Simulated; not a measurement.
## Geometry relaxation, with input and output: Zr$_{3}$TiS$_{12}$ (part 1 of 2)

- system: Zr$_{3}$TiS$_{12}$ (16 atoms in the cell)
- method: DFT PBE, scalar-relativistic, plane waves, PAW, no spin polarisation

The structure derives from a Materials Project entry. It belongs to a series of runs on one base structure; here: 1 of 4 Zr sites taken by Ti, cell and atoms relaxed. Figures and captions count atoms from 1; the log counts them from 0 in places.

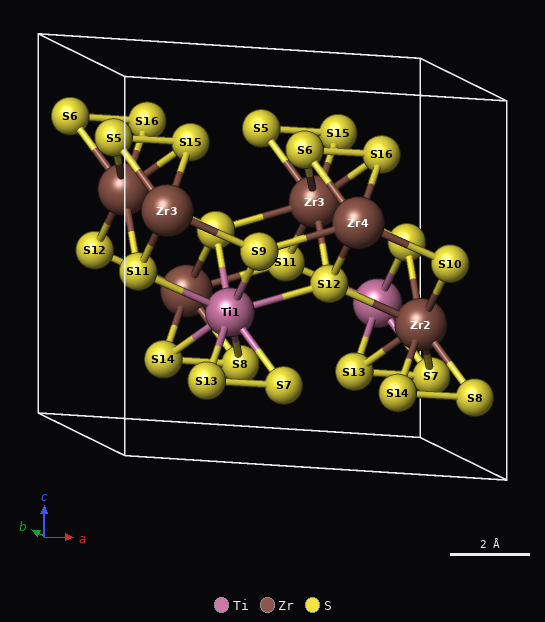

The input geometry (ball-and-stick view of the cell 2 times as large as that of the calculation, set on its symmetry axes, seen slightly off an axis; atoms are numbered from 1 in the order of the input). Near neighbours in the crystal (not all of them lie inside the picture): Ti has 8 S at 2.58 to 2.73 Å; Zr has 8 S at 2.58 to 2.73 Å; S has 1 S at 2.08 Å and 2 Zr at 2.59 Å; S has 1 S at 2.08 Å, 1 Ti at 2.59 Å and 1 Zr at 2.59 Å; S has 1 Ti at 2.58 to 2.73 Å and 3 Zr at 2.58 to 2.73 Å.

Input
```yaml
crystal:
  lattice:
    - [-5.1533680899, 3.592498554, -0.0267931903]
    - [-5.1533680899, -3.592498554, -0.0267931903]
    - [-1.1352829295, 0.0, 9.7319466632]
  atoms:
    - { symbol: Ti, position: [0.7351953793, 0.9851953793, 0.6409613581] }
    - { symbol: Zr, position: [0.2351953793, 0.4851953793, 0.6409613581] }
    - { symbol: Zr, position: [0.2648046207, 0.0148046207, 0.3590386419] }
    - { symbol: Zr, position: [0.7648046207, 0.5148046207, 0.3590386419] }
    - { symbol: S, position: [0.4307470836, 0.6807470836, 0.1996177926] }
    - { symbol: S, position: [0.9307470836, 0.1807470836, 0.1996177926] }
    - { symbol: S, position: [0.5692529164, 0.3192529164, 0.8003822074] }
    - { symbol: S, position: [0.0692529164, 0.8192529164, 0.8003822074] }
    - { symbol: S, position: [0.5051028839, 0.2551028839, 0.4511466962] }
    - { symbol: S, position: [0.0051028839, 0.7551028839, 0.4511466962] }
    - { symbol: S, position: [0.4948971161, 0.7448971161, 0.5488533038] }
    - { symbol: S, position: [0.9948971161, 0.2448971161, 0.5488533038] }
    - { symbol: S, position: [0.3678611033, 0.1178611033, 0.8009165926] }
    - { symbol: S, position: [0.8678611033, 0.6178611033, 0.8009165926] }
    - { symbol: S, position: [0.6321388967, 0.8821388967, 0.1990834074] }
    - { symbol: S, position: [0.1321388967, 0.3821388967, 0.1990834074] }
basis:
  ecutwfc: 420
kpoints:
  mp_grid: { grid: [6, 6, 4] }
hamiltonian:
  xc: pbe
scf:
  occupations: { method: gaussian, width: 0.01 }
output:
  forces: true
  stress: true
  eigenvalues: true
relax:
  adjacent_minimum: "off"
  f_tol: 0.015
  max_steps: 60
  cell: { stress_tol: 0.15 }
```

Run on 2 threads of Arm Neoverse V2, 24 GiB of memory available, shared host.

Launch command:
```bash
dft run input.yaml --threads 2 --pin off --max-ram 5120MiB --backend cpu --events-out ev --progress --plain --runs-dir out
```

What the program printed
```
Engine: dft, aarch64-unknown-linux-gnu
Pseudopotentials: kind: paw
Pseudopotential: Ti, paw, valence charge 12, recommended cutoff 420 eV (normal), Ti.paw
Pseudopotential: Zr, paw, valence charge 12, recommended cutoff 420 eV (normal), Zr.paw
Pseudopotential: S, paw, valence charge 6, recommended cutoff 420 eV (normal), S.paw
Functional definition: PBE
  parameter kappa = 0.804
  parameter beta = 0.06672455060314922
  exchange = pbe_x(kappa = kappa, mu = beta*pi^2/3)
  correlation = pbe_c(beta = beta)
Crystal: 16 atoms, lattice volume = 360.563 Å³
Basis set: ecut = 420 eV, 7085 PW (Γ), exchange–correlation on 90×90×144 points (8 copies of the dense FFT grid, shifted against one another)
Bands: 76, of which v1, the nominal top of the filled ones, is band 60 counted from 1 (59 counted from 0)
Symmetry: 2 space group operations
Space group: Cm (ITA 8), of the structure as read, at distance tolerance 7.1e-5 Å
k-points: 47 of 144 (time reversal used)
Non-local potential: Ti, projectors of the file, l = 0: 3, l = 1: 2, l = 2: 3, l = 3: 1
Non-local potential: Zr, projectors of the file, l = 0: 3, l = 1: 2, l = 2: 2, l = 3: 2
Non-local potential: S, projectors of the file, l = 0: 2, l = 1: 2, l = 2: 2
PAW form: soft (Blöchl's): semilocal exchange-correlation on the pseudo side does not see the compensation charge
PAW one-centre angular grid: Ti, 590 points (default); XC on 64 Gauss nodes
PAW one-centre angular grid: Zr, 590 points (default); XC on 64 Gauss nodes
PAW one-centre angular grid: S, 110 points (default); XC on 64 Gauss nodes
Initial density: superposition of atomic densities (neutral atoms: chi_scale 0, normalization atom), corrected by the library's trained network
Initial wavefunctions: pseudopotential atomic-orbital guess
Functional: x = pbe(κ = 0.804, μ = 0.2195149727645171), c = pbe(β = 0.06672455060314922)
SCF iter   1: F=—  HF=-25894.352824 eV  |F-HF|=—  |Δ(HF+E_count)|=         —  Δρ=5.14e-3  dr2=2.27e-1  ethr=1.77e-3  ⟨swp⟩=6.2  Hψ=13904  notcnv=0  defer=193
preconditioner: auto → Resta (q_TF=auto, 2.271 Å⁻¹)  ε∞=6.1  [insulator: Δε(μ)=0.896 eV  Ē_g=8.092 eV  σ=0.010 eV  W_gap=1.00  n_scr=80 (ndim 8)  ℏωp=18.3 eV  f_vac=0.102  D(μ)=0.00/eV (n_scr^D=0)  ε∞_Penn≈6.1]
SCF iter   2: F=—  HF=-25894.333418 eV  |F-HF|=—  |Δ(HF+E_count)|=   1.94e-2  Δρ=3.49e-3  dr2=7.04e-2  ethr=1.89e-4  ⟨swp⟩=2.9  Hψ=4700  notcnv=0  defer=407
SCF iter   3: F=—  HF=-25894.338026 eV  |F-HF|=—  |Δ(HF+E_count)|=   4.61e-3  Δρ=3.38e-3  dr2=7.70e-2  ethr=5.87e-5  ⟨swp⟩=3.0  Hψ=6476  notcnv=0  defer=407
SCF iter   4: F=—  HF=-25894.332223 eV  |F-HF|=—  |Δ(HF+E_count)|=   5.80e-3  Δρ=9.07e-4  dr2=3.14e-3  ethr=5.87e-5  ⟨swp⟩=2.6  Hψ=3972  notcnv=0  defer=407
SCF iter   5: F=—  HF=-25894.332752 eV  |F-HF|=—  |Δ(HF+E_count)|=   5.30e-4  Δρ=1.99e-4  dr2=2.87e-4  ethr=2.62e-6  ⟨swp⟩=2.0  Hψ=5010  notcnv=0  defer=407
SCF iter   6: F=—  HF=-25894.332802 eV  |F-HF|=—  |Δ(HF+E_count)|=   4.92e-5  Δρ=8.44e-5  dr2=3.79e-5  ethr=2.39e-7  ⟨swp⟩=2.0  Hψ=4634  notcnv=0  defer=407
SCF iter   7: F=—  HF=-25894.332554 eV  |F-HF|=—  |Δ(HF+E_count)|=   2.47e-4  Δρ=2.62e-5  dr2=4.33e-6  ethr=3.16e-8  ⟨swp⟩=2.0  Hψ=5243  notcnv=0  defer=407
SCF iter   8: F=—  HF=-25894.332558 eV  |F-HF|=—  |Δ(HF+E_count)|=   4.13e-6  Δρ=9.32e-6  dr2=6.75e-7  ethr=3.61e-9  ⟨swp⟩=2.0  Hψ=4802  notcnv=0  defer=407
SCF iter   9: F=-25894.332559 eV  HF=-25894.332559 eV  |F-HF|=1.36e-8  |Δ(HF+E_count)|=   3.86e-7  Δρ=2.37e-6  dr2=3.70e-8  ethr=8.33e-11  ⟨swp⟩=10.6  Hψ=17558  notcnv=0
SCF 1 converged in 9 iterations: F = -25894.332559 eV  dr2 = 3.70e-8
  greatest PAW one-centre occupation: 0.999 electrons in one spin orbital (limit 2), on the Ti atom at site 0 (counted from 0), in its partial waves of l = 0
relax step   1: F+E_penalty+E_count = -25894.33255871 eV  Δ(F+E_penalty+E_count) = +0.000e0 eV  max|allowed force component| = 5.999e-1 eV/Å  Δτ_max = 0.0000 Å  P = +0.510 GPa  Ω = 360.563 Å³  (9 SCF iters, dr2 threshold 1.00e-7 eV, accepted)
Crystal: 16 atoms, lattice volume = 363.257 Å³
Basis set: ecut = 420 eV, 7131 PW (Γ), exchange–correlation on 90×90×144 points (8 copies of the dense FFT grid, shifted against one another)
Initial density: handed on by an earlier stage of this run
Initial wavefunctions: those handed on with the density
iter 1 solved again at ethr=6.63e-4 eV; its pass at ethr=3.10e-3 eV (dr2=7.96e-1 eV) is discarded
SCF iter   1: F=—  HF=-25894.470890 eV  |F-HF|=—  |Δ(HF+E_count)|=         —  Δρ=9.93e-3  dr2=8.37e-1  ethr=6.63e-4  ⟨swp⟩=2.6  Hψ=15446  notcnv=0
preconditioner: auto → Resta (q_TF=auto, 2.268 Å⁻¹)  ε∞=6.1  [insulator: Δε(μ)=0.815 eV  Ē_g=8.102 eV  σ=0.010 eV  W_gap=1.00  n_scr=80 (ndim 8)  ℏωp=18.3 eV  f_vac=0.103  D(μ)=0.00/eV (n_scr^D=0)  ε∞_Penn≈6.1]
SCF iter   2: F=—  HF=-25894.429846 eV  |F-HF|=—  |Δ(HF+E_count)|=   4.10e-2  Δρ=9.09e-3  dr2=4.67e-1  ethr=6.63e-4  ⟨swp⟩=5.0  Hψ=8207  notcnv=0  defer=2
SCF iter   3: F=—  HF=-25894.372535 eV  |F-HF|=—  |Δ(HF+E_count)|=   5.73e-2  Δρ=2.82e-3  dr2=3.16e-2  ethr=3.89e-4  ⟨swp⟩=3.7  Hψ=7681  notcnv=0  defer=125
SCF iter   4: F=—  HF=-25894.369331 eV  |F-HF|=—  |Δ(HF+E_count)|=   3.20e-3  Δρ=1.12e-3  dr2=4.64e-3  ethr=2.63e-5  ⟨swp⟩=2.2  Hψ=4236  notcnv=0  defer=298
SCF iter   5: F=—  HF=-25894.369330 eV  |F-HF|=—  |Δ(HF+E_count)|=   6.41e-7  Δρ=2.19e-4  dr2=2.38e-4  ethr=3.86e-6  ⟨swp⟩=2.5  Hψ=5617  notcnv=0  defer=342
SCF iter   6: F=—  HF=-25894.369386 eV  |F-HF|=—  |Δ(HF+E_count)|=   5.53e-5  Δρ=7.26e-5  dr2=4.69e-5  ethr=1.98e-7  ⟨swp⟩=2.0  Hψ=4855  notcnv=0  defer=342
SCF iter   7: F=—  HF=-25894.369398 eV  |F-HF|=—  |Δ(HF+E_count)|=   1.23e-5  Δρ=2.75e-5  dr2=6.17e-6  ethr=3.91e-8  ⟨swp⟩=2.0  Hψ=4717  notcnv=0  defer=342
SCF iter   8: F=-25894.369401 eV  HF=-25894.369401 eV  |F-HF|=3.13e-7  |Δ(HF+E_count)|=   3.32e-6  Δρ=8.95e-6  dr2=7.10e-7  ethr=1.33e-9  ⟨swp⟩=11.1  Hψ=17834  notcnv=0
SCF 2 converged in 8 iterations: F = -25894.369401 eV  dr2 = 7.10e-7
relax step   2: F+E_penalty+E_count = -25894.36940150 eV  Δ(F+E_penalty+E_count) = -3.684e-2 eV  max|allowed force component| = 6.429e-1 eV/Å  Δτ_max = 0.1352 Å  P = -0.795 GPa  Ω = 363.257 Å³  energy of the carried Pulay correction = -2.045e-4 eV  (8 SCF iters, dr2 threshold 1.60e-6 eV, accepted)
Crystal: 16 atoms, lattice volume = 362.209 Å³
Basis set: ecut = 420 eV, 7117 PW (Γ), exchange–correlation on 90×90×144 points (8 copies of the dense FFT grid, shifted against one another)
iter 1 solved again at ethr=1.60e-4 eV; its pass at ethr=3.10e-3 eV (dr2=1.93e-1 eV) is discarded
SCF iter   1: F=—  HF=-25894.545143 eV  |F-HF|=—  |Δ(HF+E_count)|=         —  Δρ=4.78e-3  dr2=1.91e-1  ethr=1.60e-4  ⟨swp⟩=3.7  Hψ=14966  notcnv=0
preconditioner: auto → Resta (q_TF=auto, 2.269 Å⁻¹)  ε∞=6.1  [insulator: Δε(μ)=0.900 eV  Ē_g=8.112 eV  σ=0.010 eV  W_gap=1.00  n_scr=80 (ndim 8)  ℏωp=18.3 eV  f_vac=0.106  D(μ)=0.00/eV (n_scr^D=0)  ε∞_Penn≈6.1]
SCF iter   2: F=—  HF=-25894.538236 eV  |F-HF|=—  |Δ(HF+E_count)|=   6.91e-3  Δρ=5.02e-3  dr2=1.47e-1  ethr=1.59e-4  ⟨swp⟩=3.9  Hψ=7925  notcnv=0
SCF iter   3: F=—  HF=-25894.523639 eV  |F-HF|=—  |Δ(HF+E_count)|=   1.46e-2  Δρ=1.56e-3  dr2=1.28e-2  ethr=1.22e-4  ⟨swp⟩=3.3  Hψ=7367  notcnv=0  defer=11
SCF iter   4: F=—  HF=-25894.522459 eV  |F-HF|=—  |Δ(HF+E_count)|=   1.18e-3  Δρ=5.90e-4  dr2=1.09e-3  ethr=1.06e-5  ⟨swp⟩=2.7  Hψ=4416  notcnv=0  defer=12
SCF iter   5: F=—  HF=-25894.522322 eV  |F-HF|=—  |Δ(HF+E_count)|=   1.37e-4  Δρ=1.24e-4  dr2=8.21e-5  ethr=9.09e-7  ⟨swp⟩=2.9  Hψ=6609  notcnv=0  defer=12
SCF iter   6: F=—  HF=-25894.522345 eV  |F-HF|=—  |Δ(HF+E_count)|=   2.25e-5  Δρ=3.69e-5  dr2=8.48e-6  ethr=6.84e-8  ⟨swp⟩=2.0  Hψ=4788  notcnv=0  defer=12
SCF iter   7: F=—  HF=-25894.522348 eV  |F-HF|=—  |Δ(HF+E_count)|=   3.28e-6  Δρ=1.49e-5  dr2=1.81e-6  ethr=1.33e-9  ⟨swp⟩=9.6  Hψ=16966  notcnv=0
SCF iter   8: F=-25894.522348 eV  HF=-25894.522348 eV  |F-HF|=3.43e-8  |Δ(HF+E_count)|=   4.33e-7  Δρ=4.84e-6  dr2=1.91e-7  ethr=1.33e-9  ⟨swp⟩=5.1  Hψ=13117  notcnv=0
SCF 3 converged in 8 iterations: F = -25894.522348 eV  dr2 = 1.91e-7
relax step   3: F+E_penalty+E_count = -25894.52234837 eV  Δ(F+E_penalty+E_count) = -1.529e-1 eV  max|allowed force component| = 8.635e-2 eV/Å  Δτ_max = 0.0754 Å  P = -0.198 GPa  Ω = 362.209 Å³  energy of the carried Pulay correction = -1.251e-4 eV  (8 SCF iters, dr2 threshold 1.60e-6 eV, accepted)
Crystal: 16 atoms, lattice volume = 361.278 Å³
Basis set: ecut = 420 eV, 7105 PW (Γ), exchange–correlation on 90×90×144 points (8 copies of the dense FFT grid, shifted against one another)
iter 1 solved again at ethr=3.65e-6 eV; its pass at ethr=3.10e-3 eV (dr2=4.38e-3 eV) is discarded
SCF iter   1: F=—  HF=-25894.525643 eV  |F-HF|=—  |Δ(HF+E_count)|=         —  Δρ=6.81e-4  dr2=4.05e-3  ethr=3.65e-6  ⟨swp⟩=4.5  Hψ=15224  notcnv=0
preconditioner: auto → Resta (q_TF=auto, 2.270 Å⁻¹)  ε∞=6.1  [insulator: Δε(μ)=0.851 eV  Ē_g=8.110 eV  σ=0.010 eV  W_gap=1.00  n_scr=80 (ndim 8)  ℏωp=18.3 eV  f_vac=0.105  D(μ)=0.00/eV (n_scr^D=0)  ε∞_Penn≈6.1]
SCF iter   2: F=—  HF=-25894.525252 eV  |F-HF|=—  |Δ(HF+E_count)|=   3.91e-4  Δρ=5.44e-4  dr2=1.48e-3  ethr=3.38e-6  ⟨swp⟩=3.1  Hψ=6099  notcnv=0
SCF iter   3: F=—  HF=-25894.525136 eV  |F-HF|=—  |Δ(HF+E_count)|=   1.16e-4  Δρ=2.98e-4  dr2=5.84e-4  ethr=1.24e-6  ⟨swp⟩=2.7  Hψ=7001  notcnv=0
SCF iter   4: F=—  HF=-25894.525087 eV  |F-HF|=—  |Δ(HF+E_count)|=   4.92e-5  Δρ=1.35e-4  dr2=1.09e-4  ethr=4.87e-7  ⟨swp⟩=1.4  Hψ=3600  notcnv=0
SCF iter   5: F=—  HF=-25894.524965 eV  |F-HF|=—  |Δ(HF+E_count)|=   1.22e-4  Δρ=3.72e-5  dr2=8.52e-6  ethr=9.11e-8  ⟨swp⟩=1.0  Hψ=3572  notcnv=0
SCF iter   6: F=—  HF=-25894.524966 eV  |F-HF|=—  |Δ(HF+E_count)|=   6.82e-7  Δρ=7.68e-6  dr2=4.93e-7  ethr=7.10e-9  ⟨swp⟩=2.1  Hψ=4852  notcnv=0
SCF iter   7: F=-25894.524966 eV  HF=-25894.524966 eV  |F-HF|=4.77e-9  |Δ(HF+E_count)|=   1.94e-7  Δρ=2.35e-6  dr2=5.52e-8  ethr=3.88e-10  ⟨swp⟩=7.3  Hψ=14867  notcnv=0
SCF 4 converged in 7 iterations: F = -25894.524966 eV  dr2 = 5.52e-8
relax step   4: F+E_penalty+E_count = -25894.52496607 eV  Δ(F+E_penalty+E_count) = -2.618e-3 eV  max|allowed force component| = 4.976e-2 eV/Å  Δτ_max = 0.0120 Å  P = -0.029 GPa  Ω = 361.278 Å³  energy of the carried Pulay correction = -5.445e-5 eV  (7 SCF iters, dr2 threshold 4.66e-7 eV, accepted)
Crystal: 16 atoms, lattice volume = 362.852 Å³
Basis set: ecut = 420 eV, 7127 PW (Γ), exchange–correlation on 90×90×144 points (8 copies of the dense FFT grid, shifted against one another)
iter 1 solved again at ethr=5.02e-6 eV; its pass at ethr=3.10e-3 eV (dr2=6.02e-3 eV) is discarded
SCF iter   1: F=—  HF=-25894.527099 eV  |F-HF|=—  |Δ(HF+E_count)|=         —  Δρ=1.18e-3  dr2=5.57e-3  ethr=5.02e-6  ⟨swp⟩=3.4  Hψ=15099  notcnv=0
preconditioner: auto → Resta (q_TF=auto, 2.269 Å⁻¹)  ε∞=6.1  [insulator: Δε(μ)=0.857 eV  Ē_g=8.119 eV  σ=0.010 eV  W_gap=1.00  n_scr=80 (ndim 8)  ℏωp=18.3 eV  f_vac=0.110  D(μ)=0.00/eV (n_scr^D=0)  ε∞_Penn≈6.1]
SCF iter   2: F=—  HF=-25894.526108 eV  |F-HF|=—  |Δ(HF+E_count)|=   9.91e-4  Δρ=6.13e-4  dr2=1.04e-3  ethr=4.64e-6  ⟨swp⟩=2.0  Hψ=5184  notcnv=0
SCF iter   3: F=—  HF=-25894.525939 eV  |F-HF|=—  |Δ(HF+E_count)|=   1.69e-4  Δρ=1.68e-4  dr2=2.14e-4  ethr=8.68e-7  ⟨swp⟩=2.0  Hψ=5235  notcnv=0
SCF iter   4: F=—  HF=-25894.525943 eV  |F-HF|=—  |Δ(HF+E_count)|=   4.60e-6  Δρ=1.62e-4  dr2=1.78e-4  ethr=1.78e-7  ⟨swp⟩=2.1  Hψ=6591  notcnv=0
SCF iter   5: F=—  HF=-25894.525928 eV  |F-HF|=—  |Δ(HF+E_count)|=   1.56e-5  Δρ=5.50e-5  dr2=2.28e-5  ethr=1.48e-7  ⟨swp⟩=2.0  Hψ=6452  notcnv=0
SCF iter   6: F=—  HF=-25894.525797 eV  |F-HF|=—  |Δ(HF+E_count)|=   1.31e-4  Δρ=2.00e-5  dr2=3.21e-6  ethr=1.90e-8  ⟨swp⟩=1.0  Hψ=3572  notcnv=0
SCF iter   7: F=—  HF=-25894.525798 eV  |F-HF|=—  |Δ(HF+E_count)|=   1.09e-6  Δρ=5.10e-6  dr2=2.86e-7  ethr=2.67e-9  ⟨swp⟩=2.0  Hψ=4953  notcnv=0
SCF iter   8: F=-25894.525798 eV  HF=-25894.525798 eV  |F-HF|=1.28e-8  |Δ(HF+E_count)|=   1.31e-7  Δρ=1.50e-6  dr2=1.63e-8  ethr=1.29e-10  ⟨swp⟩=7.7  Hψ=14347  notcnv=0
SCF 5 converged in 8 iterations: F = -25894.525798 eV  dr2 = 1.63e-8
relax step   5: F+E_penalty+E_count = -25894.52579839 eV  Δ(F+E_penalty+E_count) = -8.323e-4 eV  max|allowed force component| = 1.951e-2 eV/Å  Δτ_max = 0.0215 Å  P = +0.012 GPa  Ω = 362.852 Å³  energy of the carried Pulay correction = -1.739e-4 eV  (8 SCF iters, dr2 threshold 1.55e-7 eV, accepted)
Crystal: 16 atoms, lattice volume = 363.198 Å³
iter 1 solved again at ethr=5.46e-7 eV; its pass at ethr=3.10e-3 eV (dr2=6.56e-4 eV) is discarded
SCF iter   1: F=—  HF=-25894.526088 eV  |F-HF|=—  |Δ(HF+E_count)|=         —  Δρ=4.99e-4  dr2=6.20e-4  ethr=5.46e-7  ⟨swp⟩=3.1  Hψ=13912  notcnv=0
preconditioner: auto → Resta (q_TF=auto, 2.268 Å⁻¹)  ε∞=6.1  [insulator: Δε(μ)=0.858 eV  Ē_g=8.118 eV  σ=0.010 eV  W_gap=1.00  n_scr=80 (ndim 8)  ℏωp=18.3 eV  f_vac=0.110  D(μ)=0.00/eV (n_scr^D=0)  ε∞_Penn≈6.1]
SCF iter   2: F=—  HF=-25894.525995 eV  |F-HF|=—  |Δ(HF+E_count)|=   9.33e-5  Δρ=2.57e-4  dr2=1.34e-4  ethr=5.17e-7  ⟨swp⟩=2.5  Hψ=5108  notcnv=0
SCF iter   3: F=—  HF=-25894.526006 eV  |F-HF|=—  |Δ(HF+E_count)|=   1.05e-5  Δρ=2.02e-4  dr2=2.81e-4  ethr=1.12e-7  ⟨swp⟩=2.0  Hψ=6804  notcnv=0
SCF iter   4: F=—  HF=-25894.525978 eV  |F-HF|=—  |Δ(HF+E_count)|=   2.77e-5  Δρ=4.35e-5  dr2=6.78e-6  ethr=1.12e-7  ⟨swp⟩=2.0  Hψ=6610  notcnv=0
SCF iter   5: F=—  HF=-25894.525850 eV  |F-HF|=—  |Δ(HF+E_count)|=   1.28e-4  Δρ=1.23e-5  dr2=6.60e-7  ethr=5.65e-9  ⟨swp⟩=1.0  Hψ=3572  notcnv=0
SCF iter   6: F=—  HF=-25894.525850 eV  |F-HF|=—  |Δ(HF+E_count)|=   2.29e-7  Δρ=3.78e-6  dr2=1.04e-7  ethr=5.50e-10  ⟨swp⟩=2.0  Hψ=4920  notcnv=0
SCF iter   7: F=-25894.525850 eV  HF=-25894.525850 eV  |F-HF|=4.95e-9  |Δ(HF+E_count)|=   4.39e-8  Δρ=1.39e-6  dr2=1.54e-8  ethr=1.98e-11  ⟨swp⟩=9.3  Hψ=15551  notcnv=0
SCF 6 converged in 7 iterations: F = -25894.525850 eV  dr2 = 1.54e-8
relax step   6: F+E_penalty+E_count = -25894.52585045 eV  Δ(F+E_penalty+E_count) = -5.207e-5 eV  max|allowed force component| = 5.918e-3 eV/Å  Δτ_max = 0.0069 Å  P = +0.001 GPa  Ω = 363.198 Å³  energy of the carried Pulay correction = -2.000e-4 eV  (7 SCF iters, dr2 threshold 2.38e-8 eV, accepted)
Initial wavefunctions: pseudopotential atomic-orbital guess (no wavefunctions were taken with the density)
iter 1 solved again at ethr=1.44e-7 eV; its pass at ethr=3.10e-3 eV (dr2=1.72e-4 eV) is discarded
SCF iter   1: F=—  HF=-25894.526099 eV  |F-HF|=—  |Δ(HF+E_count)|=         —  Δρ=2.46e-5  dr2=9.21e-8  ethr=1.44e-7  ⟨swp⟩=5.1  Hψ=25969  notcnv=0
preconditioner: auto → Resta (q_TF=auto, 2.268 Å⁻¹)  ε∞=6.1  [insulator: Δε(μ)=0.858 eV  Ē_g=8.117 eV  σ=0.010 eV  W_gap=1.00  n_scr=80 (ndim 8)  ℏωp=18.3 eV  f_vac=0.110  D(μ)=0.00/eV (n_scr^D=0)  ε∞_Penn≈6.1]
SCF iter   2: F=—  HF=-25894.526031 eV  |F-HF|=—  |Δ(HF+E_count)|=   6.82e-5  Δρ=1.24e-5  dr2=2.45e-8  ethr=7.68e-11  ⟨swp⟩=3.0  Hψ=7506  notcnv=0
SCF iter   3: F=—  HF=-25894.526049 eV  |F-HF|=—  |Δ(HF+E_count)|=   1.81e-5  Δρ=3.20e-6  dr2=4.18e-9  ethr=2.04e-11  ⟨swp⟩=2.0  Hψ=5614  notcnv=0
SCF iter   4: F=—  HF=-25894.526050 eV  |F-HF|=—  |Δ(HF+E_count)|=   1.23e-6  Δρ=8.22e-7  dr2=4.41e-9  ethr=1.20e-12  ⟨swp⟩=5.7  Hψ=12850  notcnv=0
SCF iter   5: F=-25894.526050 eV  HF=-25894.526050 eV  |F-HF|=6.39e-9  |Δ(HF+E_count)|=   5.85e-9  Δρ=4.19e-7  dr2=1.26e-9  ethr=1.20e-12  ⟨swp⟩=2.8  Hψ=12561  notcnv=0
SCF 7 converged in 5 iterations: F = -25894.526050 eV  dr2 = 1.26e-9
relax step   7: F+E_penalty+E_count = -25894.52605006 eV  Δ(F+E_penalty+E_count) = -1.996e-4 eV  max|allowed force component| = 5.910e-3 eV/Å  Δτ_max = 0.0000 Å  P = +0.001 GPa  Ω = 363.198 Å³  stress off target by 3.55e-3 GPa  SCF on the basis re-selected at this cell (its energy is not comparable with the rows above)  (5 SCF iters)
```

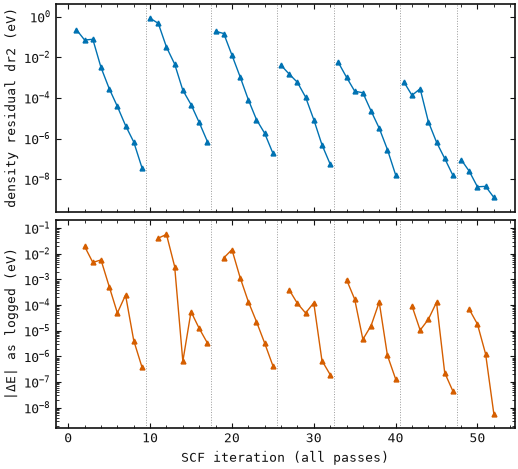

Convergence of the self-consistent field: density residual dr2 and size of the energy change against the SCF iteration. The dotted lines part the SCF passes of the relaxation: geometry steps, rejected trials and re-solves on a re-selected basis. The 7 passes take 5 to 9 iterations each, 52 in all.

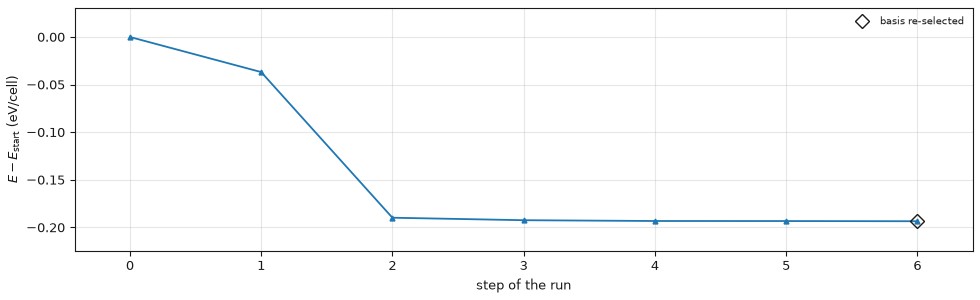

Progress of the relaxation, step by step (the first geometry is step 0 here and step 1 in the log).

The PBE cell relaxation behind this (16 atoms in its input) took 9.3 min of wall time on 2 threads of Arm Neoverse V2. The machine was shared with other jobs. The program was a development build.
